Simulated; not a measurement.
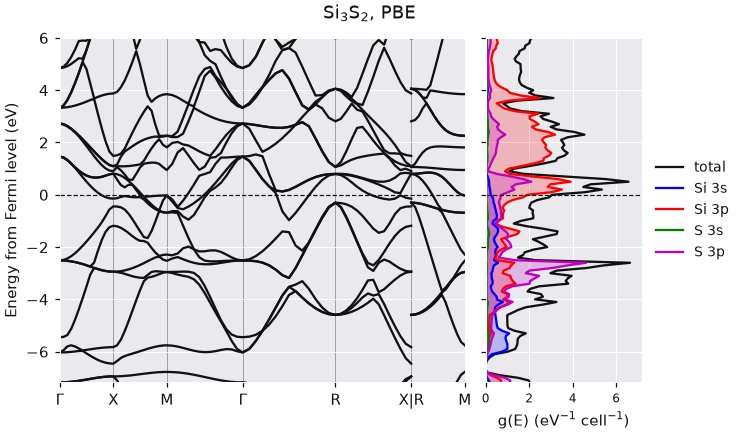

Band structure and density of states. Energies are counted from the Fermi level. The partial curves are projected on Löwdin-orthogonalised atomic shells.

The input:

```
crystal:
  lattice:
    - [4.7278837834, 0.0, 0.0]
    - [0.0, 4.7278837834, 0.0]
    - [0.0, 0.0, 4.7278837834]
  atoms:
    - { symbol: Si, position: [0.5, 0.0, 0.0] }
    - { symbol: Si, position: [0.0, 0.5, 0.0] }
    - { symbol: Si, position: [0.0, 0.0, 0.5] }
    - { symbol: S, position: [0.5, 0.5, 0.5] }
    - { symbol: S, position: [0.0, 0.0, 0.0] }
basis:
  ecutwfc: 420
kpoints:
  mp_grid: { grid: [8, 8, 8] }
  band_path:
    path:
      - [[0.0, 0.0, 0.0], [0.0, 0.5, 0.0], [0.5, 0.5, 0.0], [0.0, 0.0, 0.0], [0.5, 0.5, 0.5], [0.0, 0.5, 0.0]]
      - [[0.5, 0.5, 0.5], [0.5, 0.5, 0.0]]
    npoints: 14
hamiltonian:
  xc: pbe
scf:
  occupations: { method: gaussian, width: 0.1 }
  n_extra_bands: 12
output:
  forces: true
  stress: true
  eigenvalues: true
  populations: true
  dos: { projected: true, de: 0.02, nscf_kmesh: { grid: [10, 10, 10] } }
  bader: true
  write_density: true
  write_potential: true
  elf: true
  volumetric_format: npy
```

Command:
```bash
dft run input.yaml --threads 1 --pin off --max-ram 2560MiB --backend cpu --events-out ev --progress --plain --runs-dir out
```

> Metal, semiconductor or insulator?

A metal: 3 bands cross the Fermi level along this path.

> On which lines of the path do bands cross the Fermi level?

Bands cross the Fermi level on every line of the path.

> What is the density of states at the Fermi level?

The density of states at the Fermi level isn't well fixed here: it changes fast, and within 0.3 eV it runs from 2.1 to 5.3 per eV and cell.

> Which states dominate at the Fermi level?

By projected weight, the states within 0.3 eV of the Fermi level are Si 3p (65 %) and S 3p (25 %).

The structure is an invented one, so it need not be a known or stable phase.

Timing: the PBE single point behind this (5 atoms in its input) took 2.4 min (wall time) on one thread of AMD EPYC (Zen 3), with a peak memory of 0.41 GiB. The host was shared with other jobs. The program was a development build.
